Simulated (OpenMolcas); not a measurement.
**Multiconfigurational calculation, with input and output: V³⁺**

System: V³⁺, among 4 point charges of −2.5 e at 2.23 Å, tetrahedron (Td), whose field is part of the energies.
Method: state-averaged CASSCF, active space 2 electrons in the shell 3d, basis ANO-RCC-VDZP, DKH2 scalar Hamiltonian, spin-orbit coupling by RASSI with atomic mean-field integrals (OpenMolcas).

## Key numbers

- outcome: converged
- energy of the lowest spin-free term: −953.50968 hartree
- energy of the lowest spin-orbit level: −953.50996 hartree
- largest spread among components of a term: 0.0 cm⁻¹
- hardware: 1 thread of Arm Neoverse V2, 24 GiB of memory available, shared host
- wall time: 4.6 s

## Notes

Without dynamic correlation the splittings between terms come out too large, often by 20 to 50 %. To bear in mind: point charges lack covalency, field too small at true ligand charges.

## Input
```
&GATEWAY
Coord
1

V 0.0 0.0 0.0
Basis=ANO-RCC-VDZP
Group=NoSym
NoMove
AngMom=0.0 0.0 0.0
AMFI
XField
4 Angstrom 0
1.287491 1.287491 1.287491 -2.500000
1.287491 -1.287491 -1.287491 -2.500000
-1.287491 1.287491 -1.287491 -2.500000
-1.287491 -1.287491 1.287491 -2.500000
&SEWARD
&RASSCF
FileOrb=start.orb
Symmetry=1
Spin=3
nActEl=2 0 0
Inactive=9
Ras2=5
CIRoot=10 10 1
SDav=10
CIMx=300
Iter=120 100
PrWF=0.3
OrbListing=Nothing
MaxOrb=0
>>> COPY $Project.JobIph JOB001
&RASSCF
FileOrb=start.orb
Symmetry=1
Spin=1
nActEl=2 0 0
Inactive=9
Ras2=5
CIRoot=15 15 1
SDav=15
CIMx=300
Iter=120 100
PrWF=0.3
OrbListing=Nothing
MaxOrb=0
>>> COPY $Project.JobIph JOB002
&RASSI
NrOfJobIphs=2 10 15
1 2 3 4 5 6 7 8 9 10
1 2 3 4 5 6 7 8 9 10 11 12 13 14 15
IphNames
JOB001
JOB002
EJob
SpinOrbit
DIPRint=1.0
SOCoupling=1000.0
Subsets=2
Property=9
'ANGMOM' 1 'ANGMOM' 2 'ANGMOM' 3 'MLTPL  1' 1 'MLTPL  1' 2 'MLTPL  1' 3
'AMFI' 1 'AMFI' 2 'AMFI' 3
SOProperty=3
'ANGMOM' 1 'ANGMOM' 2 'ANGMOM' 3
```

The file start.orb holds starting orbitals from an earlier step. A driver script formed the levels outside the program, from RASSI's spin-orbit matrix and the active-space energies, averaged over the components of each term or state.

Launched with:
```bash
OMP_NUM_THREADS=1 MOLCAS_MEM=1689 MOLCAS_PROJECT=a pymolcas a.inp > a.log  # once for each step of the input, in one work folder
```

## Output (extracts)
```
--- SEWARD ---
Basis set label: V.ANO-RCC...5S4P2D1F.

      Electronic valence basis set:
      ------------------
      Associated Effective Charge  23.000000 au
      Associated Actual Charge     23.000000 au
      Nuclear Model: Point charge

      Shell  nPrim  nBasis  Cartesian Spherical Contaminant
         s      21       5        X
         p      15       4        X
         d      10       2                 X
         f       6       1                 X
                  Relativistic Douglas-Kroll-Hess integrals:
                    - DKH order of Hamiltonian: 2
                    - DKH order of Properties : 0
                  Atomic mean-field integrals
--- RASSCF ---
Wave function specifications:
      -----------------------------

      Number of closed shell electrons          18
      Number of electrons in active shells       2
      Max number of holes in RAS1 space          0
      Max nr of electrons in RAS3 space          0
      Number of inactive orbitals                9
      Number of active orbitals                  5
      Number of secondary orbitals              20
      Spin quantum number                      1.0
      State symmetry                             1
Orbital specifications:
      -----------------------

      Symmetry species                           1
                                                 a
      Frozen orbitals                            0
      Inactive orbitals                          9
      Active orbitals                            5
      RAS1 orbitals                              0
      RAS2 orbitals                              5
      RAS3 orbitals                              0
      Secondary orbitals                        20
      Deleted orbitals                           0
      Number of basis functions                 34
      Number of CSFs                            10
      Number of root(s) required                10
      Iter CI   SX   CI       RASSCF       Energy    max ROT     max BLB   max BLB  Level Ln srch  Step   QN
          iter iter root      energy       change     param      element    value   shift minimum  type update
 Nr of preliminary CI iterations:   1
        1   1    7    0  -953.30721870    0.00E+00  -1.91E-01*   7  20 1 -3.25E-01*  0.47   0.00    SX    NO
        2   1    7    0  -953.47354963   -1.66E-01* -2.13E-02    9  22 1  7.60E-02*  0.62   0.00    SX    NO
        3   1    6    0  -953.47830315   -4.75E-03*  9.39E-03    9  22 1  1.55E-02*  0.63   0.00    SX    NO
        4   1    6    0  -953.47875163   -4.48E-04*  3.16E-03    9  22 1  5.32E-03*  0.63   0.00    SX    NO
        5   1    5    0  -953.47879989   -4.83E-05* -1.58E-03    9  22 1  1.67E-03*  0.63   1.50    LS   YES
        6   1    5    0  -953.47880598   -6.09E-06*  1.75E-04    8  13 1  3.43E-04*  0.63   1.01    QN   YES
        7   1    5    0  -953.47880620   -2.25E-07*  1.02E-04    8  13 1  1.56E-04*  0.63   1.58    LS   YES
        8   1    4    0  -953.47880624   -3.53E-08*  2.88E-05    8  13 1  4.74E-05   0.63   1.00    QN   YES
        9   1    4    0  -953.47880624   -5.89E-09  -1.14E-05    9  10 1  1.81E-05   0.63   1.47    QN   YES
      Convergence after  9 iterations
       10   1    4    0  -953.47880624   -8.57E-10  -1.14E-05    7  17 1  1.50E-06   0.63   1.47    QN   YES
      Natural orbitals and occupation numbers for root  1
      sym 1:   0.000000   0.000000   1.000000   0.000000   1.000000
      Natural orbitals and occupation numbers for root  2
      sym 1:   0.676093  -0.000000   0.323907   0.323907   0.676093
      Natural orbitals and occupation numbers for root  3
      sym 1:  -0.000000   0.264850   0.735150   0.735150   0.264850
::    RASSCF root number  1 Total energy:   -953.50967601
::    RASSCF root number  2 Total energy:   -953.50249794
::    RASSCF root number  3 Total energy:   -953.50249794
::    RASSCF root number  4 Total energy:   -953.50249794
::    RASSCF root number  5 Total energy:   -953.49685920
::    RASSCF root number  6 Total energy:   -953.49685920
::    RASSCF root number  7 Total energy:   -953.49685920
::    RASSCF root number  8 Total energy:   -953.42677166
::    RASSCF root number  9 Total energy:   -953.42677166
::    RASSCF root number 10 Total energy:   -953.42677166
--- RASSCF ---
Wave function specifications:
      -----------------------------

      Number of closed shell electrons          18
      Number of electrons in active shells       2
      Max number of holes in RAS1 space          0
      Max nr of electrons in RAS3 space          0
      Number of inactive orbitals                9
      Number of active orbitals                  5
      Number of secondary orbitals              20
      Spin quantum number                      0.0
      State symmetry                             1
Orbital specifications:
      -----------------------

      Symmetry species                           1
                                                 a
      Frozen orbitals                            0
      Inactive orbitals                          9
      Active orbitals                            5
      RAS1 orbitals                              0
      RAS2 orbitals                              5
      RAS3 orbitals                              0
      Secondary orbitals                        20
      Deleted orbitals                           0
      Number of basis functions                 34
      Number of CSFs                            15
      Number of root(s) required                15
      Iter CI   SX   CI       RASSCF       Energy    max ROT     max BLB   max BLB  Level Ln srch  Step   QN
          iter iter root      energy       change     param      element    value   shift minimum  type update
 Nr of preliminary CI iterations:   1
        1   1    6    0  -953.40663694    0.00E+00  -1.21E-02   10  23 1 -6.50E-03*  0.63   0.00    SX    NO
        2   1    6    0  -953.40726773   -6.31E-04* -2.96E-03    7  20 1 -6.03E-03*  0.62   0.00    SX    NO
        3   1    5    0  -953.40733471   -6.70E-05*  1.14E-03    7  20 1 -1.93E-03*  0.62   0.00    SX    NO
        4   1    5    0  -953.40734444   -9.74E-06*  5.25E-04    7  20 1 -7.14E-04*  0.62   0.00    SX    NO
        5   1    5    0  -953.40734596   -1.52E-06*  3.53E-04    7  20 1 -2.64E-04*  0.62   1.67    LS   YES
        6   1    4    0  -953.40734626   -2.95E-07*  5.59E-05    7  20 1  3.90E-05   0.62   1.00    QN   YES
        7   1    4    0  -953.40734627   -9.46E-09  -3.39E-05    7  20 1  1.37E-05   0.62   1.61    QN   YES
      Convergence after  7 iterations
        8   1    4    0  -953.40734627   -1.62E-09  -3.39E-05    7  17 1 -1.17E-06   0.62   1.61    QN   YES
      Natural orbitals and occupation numbers for root  1
      sym 1:   0.274530   0.751583   0.003111   0.219194   0.751583
      Natural orbitals and occupation numbers for root  2
      sym 1:   0.056694   0.751583   0.112029   0.328113   0.751583
      Natural orbitals and occupation numbers for root  3
      sym 1:   0.483152   0.358582   0.607866   0.510347   0.040054
::    RASSCF root number  1 Total energy:   -953.44346490
::    RASSCF root number  2 Total energy:   -953.44346490
::    RASSCF root number  3 Total energy:   -953.43783620
::    RASSCF root number  4 Total energy:   -953.43783620
::    RASSCF root number  5 Total energy:   -953.43783620
::    RASSCF root number  6 Total energy:   -953.40878027
::    RASSCF root number  7 Total energy:   -953.40691764
::    RASSCF root number  8 Total energy:   -953.40691764
::    RASSCF root number  9 Total energy:   -953.40691764
::    RASSCF root number 10 Total energy:   -953.40444147
::    RASSCF root number 11 Total energy:   -953.40444147
::    RASSCF root number 12 Total energy:   -953.40196136
::    RASSCF root number 13 Total energy:   -953.40196136
::    RASSCF root number 14 Total energy:   -953.40196136
::    RASSCF root number 15 Total energy:   -953.26545546
--- RASSI ---
SPIN-FREE ENERGIES:
  (Shifted by EMIN (a.u.) =       -953.5096760148)

 SF State       Relative EMIN(au)   Rel lowest level(eV)    D:o, cm**(-1)      L_eff

     1             0.0000000000        0.0000000000              0.0000         3.0
     2             0.0071780712        0.1953252675           1575.4045         3.0
     3             0.0071780712        0.1953252675           1575.4045         3.0
     4             0.0071780712        0.1953252675           1575.4045         3.0
     5             0.0128168139        0.3487632722           2812.9655         3.0
     6             0.0128168139        0.3487632722           2812.9655         3.0
     7             0.0128168139        0.3487632722           2812.9655         3.0
    11             0.0662111119        1.8016961394          14531.6594         2.1
    12             0.0662111119        1.8016961394          14531.6594         2.1
    13             0.0718398194        1.9548610745          15767.0179         2.0
    14             0.0718398194        1.9548610745          15767.0179         2.0
    15             0.0718398194        1.9548610745          15767.0179         2.0
    10             0.0829043529        2.2559423684          18195.4023         1.0
     8             0.0829043529        2.2559423684          18195.4023         1.0
     9             0.0829043529        2.2559423684          18195.4023         1.0
    16             0.1008957408        2.7455129747          22144.0555         4.0
    17             0.1027583781        2.7961979175          22552.8572         4.0
    18             0.1027583781        2.7961979175          22552.8572         4.0
    19             0.1027583781        2.7961979175          22552.8572         4.0
    20             0.1052345455        2.8635778641          23096.3131         3.9
    21             0.1052345455        2.8635778641          23096.3131         3.9
    22             0.1077146544        2.9310650650          23640.6341         4.0
    23             0.1077146544        2.9310650650          23640.6341         4.0
    24             0.1077146544        2.9310650650          23640.6341         4.0
    25             0.2442205587        6.6455799529          53600.2171         0.1
     Dipole printing threshold changed to   1.00000000E+00

++ Dipole transition strengths (spin-free states):
   -----------------------------------------------
     for osc. strength at least  1.00000000E+00

  ( Max oscillator strength is only    1.6078861957098915E-005 )
--
Eigenvalues of complex Hamiltonian:
   -----------------------------------
  (Shifted by EMIN (a.u.) =       -953.5096760148)

 SO State       Relative EMIN(au)   Rel lowest level(eV)    D:o, cm**(-1)     J-value

     1            -0.0002838145        0.0000000000              0.0000         2.3
     2            -0.0002838145        0.0000000000              0.0000         2.3
     3            -0.0002838145        0.0000000000              0.0000         2.3
     4             0.0066918026        0.1898162111           1530.9710         2.4
     5             0.0068725272        0.1947339787           1570.6355         2.2
     6             0.0068725272        0.1947339787           1570.6355         2.3
     7             0.0070113798        0.1985123503           1601.1101         2.6
     8             0.0070113798        0.1985123503           1601.1101         2.5
     9             0.0070113798        0.1985123503           1601.1101         2.6
    10             0.0072760527        0.2057144675           1659.1991         2.6
    11             0.0072760527        0.2057144675           1659.1991         2.6
    12             0.0072760527        0.2057144675           1659.1991         2.5
    13             0.0122523053        0.3411251980           2751.3603         2.4
    14             0.0122523053        0.3411251980           2751.3603         2.4
    15             0.0122523053        0.3411251980           2751.3603         2.4
    16             0.0125843181        0.3501597257           2824.2287         2.9
    17             0.0125843181        0.3501597257           2824.2287         2.5
    18             0.0136819992        0.3800291520           3065.1418         2.0
    19             0.0136819992        0.3800291520           3065.1418         3.4
    20             0.0136819992        0.3800291520           3065.1418         3.4
    21             0.0142665938        0.3959367816           3193.4455         3.2
    22             0.0661479780        1.8077011654          14580.0932         1.3
    23             0.0661479780        1.8077011654          14580.0932         1.9
    24             0.0716989194        1.9587499761          15798.3840         1.8
    25             0.0716989194        1.9587499761          15798.3840         1.1
    26             0.0716989194        1.9587499761          15798.3840         1.8
    27             0.0818952257        2.2362056050          18036.2146         0.0
    28             0.0824171385        2.2504075747          18150.7612         0.8
    29             0.0824171385        2.2504075747          18150.7612         0.8
    30             0.0824171385        2.2504075747          18150.7612         0.7
    31             0.0834922811        2.2796636948          18386.7277         1.1
    32             0.0834922811        2.2796636948          18386.7277         1.9
    33             0.0835636936        2.2816069283          18402.4009         1.1
    34             0.0835636936        2.2816069283          18402.4009         1.7
    35             0.0835636936        2.2816069283          18402.4009         1.8
    36             0.1009069348        2.7535405639          22208.8024         3.2
    37             0.1027686942        2.8042016179          22617.4114         3.8
    38             0.1027686942        2.8042016179          22617.4114         1.6
    39             0.1027686942        2.8042016179          22617.4114         3.8
    40             0.1052477909        2.8716612771          23161.5102         3.0
    41             0.1052477909        2.8716612771          23161.5102         3.3
Weights of the five most important spin-orbit-free states for each spin-orbit state.

 SO State  Total energy (au)           Spin-free states, spin, and weights
 -------------------------------------------------------------------------------------------------------
    1        -0.000284       1 1.0  0.9628    2 1.0  0.0178    4 1.0  0.0145    3 1.0  0.0045    7 1.0  0.0001
    2        -0.000284       1 1.0  0.9628    3 1.0  0.0145    2 1.0  0.0138    4 1.0  0.0085   13 0.0  0.0001
    3        -0.000284       1 1.0  0.9628    3 1.0  0.0178    4 1.0  0.0138    2 1.0  0.0052    5 1.0  0.0001
    4         0.006692       3 1.0  0.3333    4 1.0  0.3333    2 1.0  0.3333    1 1.0  0.0000    6 1.0  0.0000
    5         0.006873       2 1.0  0.4046    4 1.0  0.3108    3 1.0  0.1918    6 1.0  0.0547    5 1.0  0.0205
    6         0.006873       3 1.0  0.4130    4 1.0  0.2941    2 1.0  0.2002    7 1.0  0.0445    5 1.0  0.0410
    7         0.007011       4 1.0  0.4260    2 1.0  0.3110    3 1.0  0.1931    1 1.0  0.0367    6 1.0  0.0169
    8         0.007011       4 1.0  0.4058    3 1.0  0.2731    2 1.0  0.2512    1 1.0  0.0367    5 1.0  0.0155
    9         0.007011       3 1.0  0.4639    2 1.0  0.3678    4 1.0  0.0983    1 1.0  0.0367    7 1.0  0.0121
   10         0.007276       4 1.0  0.6166    2 1.0  0.2068    3 1.0  0.1545    7 1.0  0.0082    6 1.0  0.0080
   11         0.007276       3 1.0  0.4025    2 1.0  0.3525    4 1.0  0.2229    7 1.0  0.0106    5 1.0  0.0065
   12         0.007276       3 1.0  0.4209    2 1.0  0.4186    4 1.0  0.1384    5 1.0  0.0097    6 1.0  0.0092
```

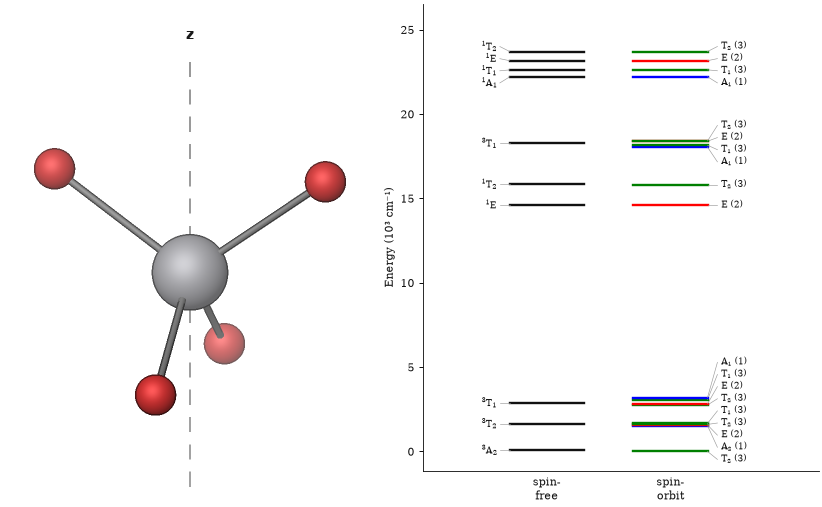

**Figure 1.** V³⁺ (3d²) among 4 point charges of −2.5 e at 2.23 Å, arranged as: tetrahedron (Td), with its levels. Labels give the representation in O, Td, D4 or D3 as the site allows (double group for half-integer spin) where it could be assigned and, in brackets, the degeneracy; spin-free states, where drawn, share the zero of the spin-orbit levels. The ground level is T₂, 3-fold degenerate, 100 % from states of spin multiplicity 3. The next level lies at 1,530 cm⁻¹ (A₂). The lowest spin-free state is ³A₂, from the free-ion F term; of the same spin there follow at 1,580 cm⁻¹ (³T₂), 2,810 cm⁻¹ (³T₁) and 18,200 cm⁻¹ (³T₁) above it. A ligand-field fit to the spin-free states gives |10Dq| = 1,610 cm⁻¹, B = 1,080 and C = 4,030 cm⁻¹ (rms misfit 50 cm⁻¹).
